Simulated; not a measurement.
# The crystal structure of LuSb

LuSb (space group Fm3̄m, No. 225); a = 5.988 Å. Cell and atoms were relaxed with PBEsol.

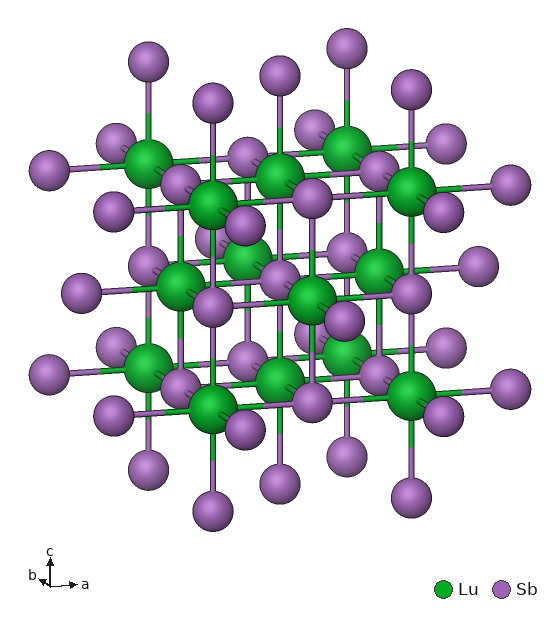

Atoms beyond the cell are drawn where they complete the neighbours of those inside.

Each Lu has six Sb neighbours, 2.99 Å away, at the corners of a regular octahedron. The LuSb₆ octahedra share edges and corners with one another. Each Sb is bound to six Lu. The bonds link all atoms into one three-dimensional net.

With 4 formula units in a cell of 214.7 Å³ the density is 9.18 g/cm³.

Run time: 30 s on 4 threads of Arm Neoverse V2, shared host (cell relaxation, PBEsol, spin-orbit, LuSb, 2 atoms, k-mesh 10×10×10, cutoff 420 eV).
